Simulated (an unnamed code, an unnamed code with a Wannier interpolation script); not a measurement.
## ThSeO (P4/nmm): what limits a Wannier interpolation of GW

Wanted: errors and cost of interpolated bands of ThSeO (P4/nmm) under coarser or faulty settings.

Calculated with the unnamed code; maximally localised Wannier functions, LDA, plane waves, PAW.

### 1. The starting structure

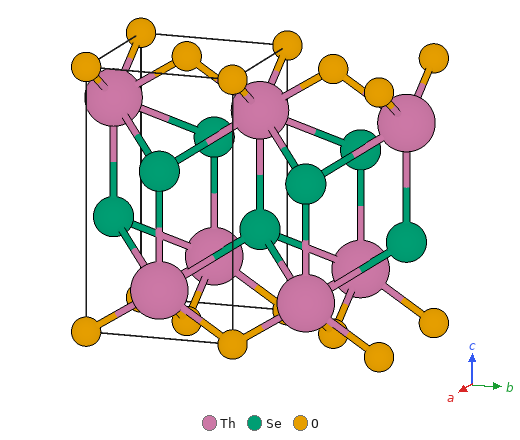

Start, viewed slightly off an axis; thorium pink, selenium teal, oxygen orange. 1×2×1 cells are drawn. Some periodic images of atoms are drawn too.

The cell and positions come from the Crystallography Open Database and are kept as given unless a step says otherwise. Spin-orbit coupling is left out unless a step names it. The default PAW set here is soft_2. Its files were made with PBE.

### 2. Wannier model on 8×8×4

Contents of input.yaml:

```yaml
crystal:
  lattice:
    - [4.038, 0.0, 0.0]
    - [0.0, 4.038, 0.0]
    - [0.0, 0.0, 7.03]
  atoms:
    - { symbol: Th, position: [0.0, 0.5, 0.18] }
    - { symbol: Th, position: [0.5, 0.0, 0.82] }
    - { symbol: Se, position: [0.0, 0.5, 0.63] }
    - { symbol: Se, position: [0.5, 0.0, 0.37] }
    - { symbol: O, position: [0.0, 0.0, 0.0] }
    - { symbol: O, position: [0.5, 0.5, 0.0] }
kpoints:
  mp_grid: { grid: [4, 4, 2] }
hamiltonian:
  xc: lda
scf:
  occupations: { method: fixed }
  n_extra_bands: 60
output:
  wannier:
    kmesh: [8, 8, 4]
    projections:
      - { species: O, l: p, shell: 2 }
      - { species: Se, l: p, shell: 4 }
      - { species: Th, l: f, shell: 5 }
    minimise: true
    write_hr: true
    seedname: w
    conv_tol: 1.0e-07
    max_iter: 4000
    disentanglement:
      window: [6.71, 19.68]
      frozen_window: [6.71, 16.19]
      conv_tol: 1.0e-08
```

Command:

```console
dft run input.yaml --threads 16 --pin off --max-ram 27648MiB --backend cpu --events-out ev --progress --plain --runs-dir out
```

Numbers of over 12 decimals in the logs are rounded to 6 here.

The log of the run:

```text
Th: projections on atomic orbitals take those of the free atom [Xe 4f14 5d10] 5f0 6s2 6p6 6d2 7s2, of charge +0.00 (hamiltonian.pseudopotentials.projection_atoms); the dataset's partial waves leave at most 9.8e-5 of an orbital's norm unspanned inside its sphere
scf.n_extra_bands = 60 over 34 filled bands (N_el = 68.0): the run solves 94 bands
Engine: dft, aarch64-unknown-linux-gnu
Pseudopotentials: kind: paw
Pseudopotential: Th, paw, valence charge 12, recommended cutoff 420 eV (normal), Th.paw
Pseudopotential: Se, paw, valence charge 16, recommended cutoff 420 eV (normal), Se.paw
Pseudopotential: O, paw, valence charge 6, recommended cutoff 420 eV (normal), O.paw
Functional definition: SPW92
  exchange = slater_x
  correlation = pw_c
Crystal: 6 atoms, lattice volume = 114.627 Å³
Basis set: ecut = 420 eV, 2255 PW (Γ)
Bands: 94, of which v1, the nominal top of the filled ones, is band 34 counted from 1 (33 counted from 0)
Symmetry: 16 space group operations
Space group: P4/nmm (ITA 129), of the structure as read, at distance tolerance 4.9e-5 Å
k-points: 12 of 32
Non-local potential: Th, projectors of the file, l = 0: 3, l = 1: 2, l = 2: 2, l = 3: 3
Non-local potential: Se, projectors of the file, l = 0: 2, l = 1: 2, l = 2: 3, l = 3: 1
Non-local potential: O, projectors of the file, l = 0: 2, l = 1: 2, l = 2: 1
PAW form: soft (Blöchl's): semilocal exchange-correlation on the pseudo side does not see the compensation charge
PAW frozen core: Th, regenerated for the run's functional, and the local potential with it (the file was generated under x = pbe(κ = 0.804, μ = 0.219515), c = pbe(β = 0.066725))
PAW frozen core: Se, regenerated for the run's functional, and the local potential with it (the file was generated under x = pbe(κ = 0.804, μ = 0.219515), c = pbe(β = 0.066725))
PAW frozen core: O, regenerated for the run's functional, and the local potential with it (the file was generated under x = pbe(κ = 0.804, μ = 0.219515), c = pbe(β = 0.066725))
PAW one-centre angular grid: Th, 590 points (default); XC on 64 Gauss nodes
PAW one-centre angular grid: Se, 590 points (default); XC on 64 Gauss nodes
PAW one-centre angular grid: O, 110 points (default); XC on 64 Gauss nodes
Initial density: superposition of atomic densities (neutral atoms: chi_scale 0, normalization atom), corrected by the library's trained network
Initial wavefunctions: pseudopotential atomic-orbital guess
Functional: x = slater, c = lda
SCF iter   1: F=—  HF=-37634.692313 eV  |F-HF|=—  |Δ(HF+E_count)|=         —  Δρ=1.10e-2  dr2=1.15e-1  ethr=1.77e-3  ⟨swp⟩=4.0  Hψ=3704  notcnv=0  defer=665
preconditioner: auto → Resta (q_TF=auto, 2.501 Å⁻¹)  ε∞=2.1  [insulator: Δε(μ)=0.645 eV  Ē_g=21.889 eV  n_scr=36 (ndim 8)  ℏωp=23.0 eV  f_vac=0.000  ε∞_Penn≈2.1]
SCF iter   2: F=—  HF=-37634.676574 eV  |F-HF|=—  |Δ(HF+E_count)|=   1.57e-2  Δρ=6.35e-3  dr2=3.36e-2  ethr=1.69e-4  ⟨swp⟩=2.0  Hψ=1501  notcnv=0  defer=693
SCF iter   3: F=—  HF=-37634.669863 eV  |F-HF|=—  |Δ(HF+E_count)|=   6.71e-3  Δρ=2.35e-3  dr2=2.27e-3  ethr=4.93e-5  ⟨swp⟩=2.0  Hψ=740  notcnv=0  defer=696
SCF iter   4: F=—  HF=-37634.670141 eV  |F-HF|=—  |Δ(HF+E_count)|=   2.78e-4  Δρ=4.71e-4  dr2=2.95e-4  ethr=3.34e-6  ⟨swp⟩=2.0  Hψ=582  notcnv=0  defer=696
SCF iter   5: F=—  HF=-37634.670114 eV  |F-HF|=—  |Δ(HF+E_count)|=   2.69e-5  Δρ=1.02e-4  dr2=1.02e-5  ethr=4.34e-7  ⟨swp⟩=2.2  Hψ=676  notcnv=0  defer=663
SCF iter   6: F=—  HF=-37634.670110 eV  |F-HF|=—  |Δ(HF+E_count)|=   4.09e-6  Δρ=2.44e-5  dr2=6.13e-7  ethr=1.50e-8  ⟨swp⟩=2.0  Hψ=1045  notcnv=0  defer=639
SCF iter   7: F=-37634.670110 eV  HF=-37634.670110 eV  |F-HF|=1.22e-8  |Δ(HF+E_count)|=   7.11e-8  Δρ=8.92e-6  dr2=5.73e-8  ethr=1.47e-10  ⟨swp⟩=13.2  Hψ=8870  notcnv=0
SCF 1 converged in 7 iterations: F = -37634.670110 eV  dr2 = 5.73e-8
[...]
NSCF: frozen V_eff on 49 k-points
the Wannier pass solved 49 of the 256 points of its mesh, and has the states at the others by symmetry: states obtained by the crystal's operations at points that were solved too leave a residual of 6.22e-13 eV (read by the count's bands and the next), within 6.67e-6 eV
SCF converged after 7 iterations
Free energy (F): -37634.670110 eV
Harris-Foulkes:  -37634.670110 eV  (|F-HF|=1.22e-8)
Internal energy: -37634.670110 eV  (E = F + TS)
E sigma→0 (E₀):  -37634.670110 eV
Fermi energy:    13.229748 eV
--- Per-component energies (eV) ---
  E_band       = -610.225320
  E_kinetic    = 1045.574453
  E_local      = -5746.548373  (includes V_loc(G=0)·N_el)
  E_nonlocal   = -757.210009
  E_hartree    = 2669.498658
  E_xc         = -1130.031830
  E_vxc        = -747.834364  (∫ρ·V_xc dr)
  E_paw        = -27327.536818  (= ΣΔE_a)
  E_vpaw       = 256.792629  (= ΣTr[D̂ρ^β])
  E_aug_tail   = 0.003750  (compensation charges beyond the density's cutoff)
  E_ewald      = -6393.530268
  E_core_change = 5.110326  (= ΣΔE_core)
  E_smearing   = -0.000000  (= −TS)
  E_closure    = 0.000000  (closes the sum)
  Σ components = -37634.670110   (vs F -37634.670110, Δ=0.00e0)
--- Band table (eV; the first three rows and the last of 12) ---
  k-point 0: bands = [... 30 lower, 11.0884, 12.5958, 13.2297, 13.2297, 13.8880, 14.9662, 15.0929, 15.6413, ... 56 higher]
  k-point 1: bands = [... 30 lower, 11.4060, 11.4130, 12.8042, 12.8042, 14.3956, 14.4834, 15.0959, 15.8041, ... 56 higher]
  k-point 2: bands = [... 30 lower, 10.9930, 11.6870, 12.3778, 12.3931, 14.7608, 15.3202, 15.4241, 15.4634, ... 56 higher]
  k-point 11: bands = [... 30 lower, 11.3678, 11.3678, 11.8676, 11.8676, 15.3772, 15.3772, 15.6163, 15.6163, ... 56 higher]
Error: <dir> a combination of the trial orbitals is all but absent from the optimal subspace at ik = 0: its weight there is 5.8e-15 of the largest combination's or less, which the computation cannot tell from zero, so that the projections give no starting gauge (the trial orbitals are those of output.wannier.projections, and ik = 0 is k-point 1 of the .win and .amn files); move output.wannier.disentanglement.frozen_window, whose bands are always kept in the subspace
```

It took 16 s on 16 threads of Arm Neoverse N1, shared host; peak memory 1.5 GiB.

The column dr2 measures how far the density is from self-consistency, as an energy; F and HF (Harris–Foulkes) agree once it is small.

The run ended with an error after its SCF cycle had converged; no result of it is taken.

The program's message: “Error: <dir> a combination of the trial orbitals is all but absent from the optimal subspace at ik = 0: its weight there is 5.8e-15 of the largest combination's or less, which the computation cannot t …”

### 3. Wannier model on 8×8×4

Localised functions give a small Hamiltonian that interpolates between mesh points at no cost.

input.yaml: that of step 2 with these lines changed.

```diff
@@ -25,2 +25,3 @@
       - { species: Se, l: p, shell: 4 }
+      - { species: Th, l: d, shell: 6 }
       - { species: Th, l: f, shell: 5 }
@@ -32,4 +33,4 @@
     disentanglement:
-      window: [6.71, 19.68]
-      frozen_window: [6.71, 16.19]
+      window: [6.71, 22.1]
+      frozen_window: [6.71, 17.89]
       conv_tol: 1.0e-08
```

The log of the run:

```text
[...]
Crystal: 6 atoms, lattice volume = 114.627 Å³
Basis set: ecut = 420 eV, 2255 PW (Γ)
Bands: 94, of which v1, the nominal top of the filled ones, is band 34 counted from 1 (33 counted from 0)
Symmetry: 16 space group operations
[...]
k-points: 12 of 32
[...]
SCF iter   1: F=—  HF=-37634.692313 eV  |F-HF|=—  |Δ(HF+E_count)|=         —  Δρ=1.10e-2  dr2=1.15e-1  ethr=1.77e-3  ⟨swp⟩=4.0  Hψ=3704  notcnv=0  defer=665
[...]
SCF iter   7: F=-37634.670110 eV  HF=-37634.670110 eV  |F-HF|=1.22e-8  |Δ(HF+E_count)|=   7.11e-8  Δρ=8.92e-6  dr2=5.73e-8  ethr=1.47e-10  ⟨swp⟩=13.2  Hψ=8870  notcnv=0
SCF 1 converged in 7 iterations: F = -37634.670110 eV  dr2 = 5.73e-8
[...]
NSCF: frozen V_eff on 49 k-points
[...]
SCF converged after 7 iterations
Free energy (F): -37634.670110 eV
[...]
Internal energy: -37634.670110 eV  (E = F + TS)
E sigma→0 (E₀):  -37634.670110 eV
Fermi energy:    13.229748 eV
[...]
--- Band table (eV; the first three rows and the last of 12) ---
  k-point 0: bands = [... 30 lower, 11.0884, 12.5958, 13.2297, 13.2297, 13.8880, 14.9662, 15.0929, 15.6413, ... 56 higher]
  k-point 1: bands = [... 30 lower, 11.4060, 11.4130, 12.8042, 12.8042, 14.3956, 14.4834, 15.0959, 15.8041, ... 56 higher]
  k-point 2: bands = [... 30 lower, 10.9930, 11.6870, 12.3778, 12.3931, 14.7608, 15.3202, 15.4241, 15.4634, ... 56 higher]
  k-point 11: bands = [... 30 lower, 11.3678, 11.3678, 11.8676, 11.8676, 15.3772, 15.3772, 15.6163, 15.6163, ... 56 higher]
Wannier search: line search 1 of at most 4000: gauge-dependent spread (as the search counts it) 12.0537968 Å², largest recent change 2.0e0 Å² and fall left 1.3e-2 Å² against conv_tol 1.0e-7 Å², 0 stops escaped
WARN: <dir> 3290 periodic images of 3234 elements of H(R) lie 4.88e-4 to 1.95e-3 Å beyond their element's nearest image, near the 9.77e-4 Å window within which an element is shared among its images; whether they share it moves the interpolated H(k) by 6.0e-3 eV (Frobenius norm, root mean square over the Brillouin zone); at the model's own mesh points H(k) does not change
```

The job ended after 27 s (16 threads; peak memory 1.6 GiB; 4.1 min of CPU time).

This step gave:

* gauge-invariant spread: 58.28 Å²
* diagonal spread: 0.07161 Å²
* off-diagonal spread: 7.967 Å²
* total spread: 66.31 Å²
* least projectability: 0.4531
* localisation steps: 63
* disentanglement steps: 67
* r.m.s. interpolation error: 0.001307 eV
* r.m.s. error near the gap: 0.001399 eV

Near the gap the model misses directly solved bands by 1.4 meV r.m.s. and by 25 meV at most in the window tested. This tests the starting bands, not the corrections carried with them.

Frozen up to 4.66 eV; above it the model need not follow the bands. Electronic bands along the path, in eV, zero at the valence-band top:

| point | band 31 | band 32 | band 33 | band 34 | band 35 | band 36 | band 37 | band 38 |
| --- | --- | --- | --- | --- | --- | --- | --- | --- |
| Γ | -2.14 | -0.63 | 0.00 | 0.00 | 0.66 | 1.74 | 1.86 | 2.41 |
| X | -1.92 | -1.92 | -1.41 | -1.41 | 1.84 | 1.84 | 2.58 | 2.58 |
| M | -2.35 | -2.35 | -1.40 | -1.40 | 1.97 | 1.97 | 2.38 | 2.38 |
| Γ | -2.14 | -0.63 | 0.00 | 0.00 | 0.66 | 1.74 | 1.86 | 2.41 |
| Z | -1.82 | -1.82 | -0.43 | -0.43 | 1.17 | 1.25 | 1.87 | 2.57 |
| R | -1.78 | -1.78 | -1.30 | -1.30 | 2.04 | 2.04 | 2.51 | 2.51 |
| A | -1.86 | -1.86 | -1.36 | -1.36 | 2.15 | 2.15 | 2.39 | 2.39 |
| Z | -1.82 | -1.82 | -0.43 | -0.43 | 1.17 | 1.25 | 1.87 | 2.57 |
| jump to X | -1.92 | -1.92 | -1.41 | -1.41 | 1.84 | 1.84 | 2.58 | 2.58 |
| R | -1.78 | -1.78 | -1.30 | -1.30 | 2.04 | 2.04 | 2.51 | 2.51 |
| jump to M | -2.35 | -2.35 | -1.40 | -1.40 | 1.97 | 1.97 | 2.38 | 2.38 |
| A | -1.86 | -1.86 | -1.36 | -1.36 | 2.15 | 2.15 | 2.39 | 2.39 |

The same for Kohn-Sham, solved directly:

| point | band 31 | band 32 | band 33 | band 34 | band 35 | band 36 | band 37 | band 38 |
| --- | --- | --- | --- | --- | --- | --- | --- | --- |
| Γ | -2.14 | -0.63 | 0.00 | 0.00 | 0.66 | 1.74 | 1.86 | 2.41 |
| X | -1.92 | -1.92 | -1.41 | -1.41 | 1.84 | 1.84 | 2.58 | 2.58 |
| M | -2.35 | -2.35 | -1.40 | -1.40 | 1.97 | 1.97 | 2.38 | 2.38 |
| Γ | -2.14 | -0.63 | 0.00 | 0.00 | 0.66 | 1.74 | 1.86 | 2.41 |
| Z | -1.82 | -1.82 | -0.43 | -0.43 | 1.17 | 1.25 | 1.87 | 2.57 |
| R | -1.78 | -1.78 | -1.30 | -1.30 | 2.04 | 2.04 | 2.51 | 2.51 |
| A | -1.86 | -1.86 | -1.36 | -1.36 | 2.15 | 2.15 | 2.39 | 2.39 |
| Z | -1.82 | -1.82 | -0.43 | -0.43 | 1.17 | 1.25 | 1.87 | 2.57 |
| X | -1.92 | -1.92 | -1.41 | -1.41 | 1.84 | 1.84 | 2.58 | 2.58 |
| R | -1.78 | -1.78 | -1.30 | -1.30 | 2.04 | 2.04 | 2.51 | 2.51 |
| M | -2.35 | -2.35 | -1.40 | -1.40 | 1.97 | 1.97 | 2.38 | 2.38 |
| A | -1.86 | -1.86 | -1.36 | -1.36 | 2.15 | 2.15 | 2.39 | 2.39 |

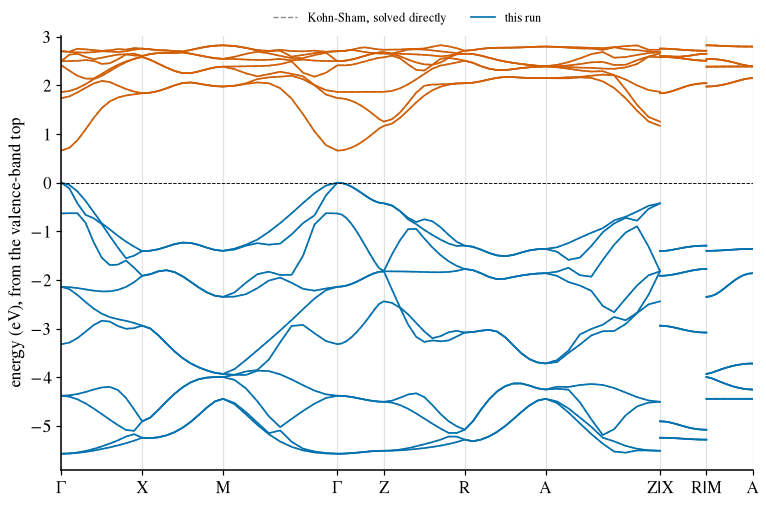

Electronic bands along the path; lines of filled and empty bands in two colours; dashed: Kohn-Sham, solved directly.

### 4. Wannier model on 4×4×2

input.yaml: that of step 3 with these lines changed.

```diff
@@ -21,3 +21,3 @@
   wannier:
-    kmesh: [8, 8, 4]
+    kmesh: [4, 4, 2]
     projections:
```

The log of the run:

```text
[...]
Crystal: 6 atoms, lattice volume = 114.627 Å³
Basis set: ecut = 420 eV, 2255 PW (Γ)
Bands: 94, of which v1, the nominal top of the filled ones, is band 34 counted from 1 (33 counted from 0)
Symmetry: 16 space group operations
[...]
k-points: 12 of 32
[...]
SCF iter   1: F=—  HF=-37634.692313 eV  |F-HF|=—  |Δ(HF+E_count)|=         —  Δρ=1.10e-2  dr2=1.15e-1  ethr=1.77e-3  ⟨swp⟩=4.0  Hψ=3704  notcnv=0  defer=665
[...]
SCF iter   7: F=-37634.670110 eV  HF=-37634.670110 eV  |F-HF|=1.22e-8  |Δ(HF+E_count)|=   7.11e-8  Δρ=8.92e-6  dr2=5.73e-8  ethr=1.47e-10  ⟨swp⟩=13.2  Hψ=8870  notcnv=0
SCF 1 converged in 7 iterations: F = -37634.670110 eV  dr2 = 5.73e-8
[...]
SCF converged after 7 iterations
Free energy (F): -37634.670110 eV
[...]
Internal energy: -37634.670110 eV  (E = F + TS)
E sigma→0 (E₀):  -37634.670110 eV
Fermi energy:    13.229748 eV
[...]
--- Band table (eV; the first three rows and the last of 12) ---
  k-point 0: bands = [... 30 lower, 11.0884, 12.5958, 13.2297, 13.2297, 13.8880, 14.9662, 15.0929, 15.6413, ... 56 higher]
  k-point 1: bands = [... 30 lower, 11.4060, 11.4130, 12.8042, 12.8042, 14.3956, 14.4834, 15.0959, 15.8041, ... 56 higher]
  k-point 2: bands = [... 30 lower, 10.9930, 11.6870, 12.3778, 12.3931, 14.7608, 15.3202, 15.4241, 15.4634, ... 56 higher]
  k-point 11: bands = [... 30 lower, 11.3678, 11.3678, 11.8676, 11.8676, 15.3772, 15.3772, 15.6163, 15.6163, ... 56 higher]
[...]
```

Run time: 6.8 s. Hardware: 16 threads; peak memory 1.2 GiB.

Numbers from this step:

```
gauge-invariant spread     : 51.85 Å²
diagonal spread            : 0.06518 Å²
off-diagonal spread        : 8.163 Å²
total spread               : 60.08 Å²
least projectability       : 0.4531
localisation steps         : 57
disentanglement steps      : 33
r.m.s. interpolation error : 0.01474 eV
r.m.s. error near the gap  : 0.01595 eV
```

Near the gap the model misses directly solved bands by 15.9 meV r.m.s. and by 191 meV at most in the window tested. This tests the starting bands, not the corrections carried with them.

(Continued in part 2 of 2.)

[Paths, hosts, dates, memory and timing lines, banners, echoed tables and standing remarks are left out of the program output.]

[Logs are printed without paths, hosts, clocks, repeated set-up lines and the standing remarks that a program may print on its own settings, such as how far it seeks lower states.]

[Runs of the session that timed out or met a known fault of the program may be left out.]

[Hosts, paths, dates, database ids (printed as entryN), source tags and the programs' standing remarks are cut or masked in the printed files.]
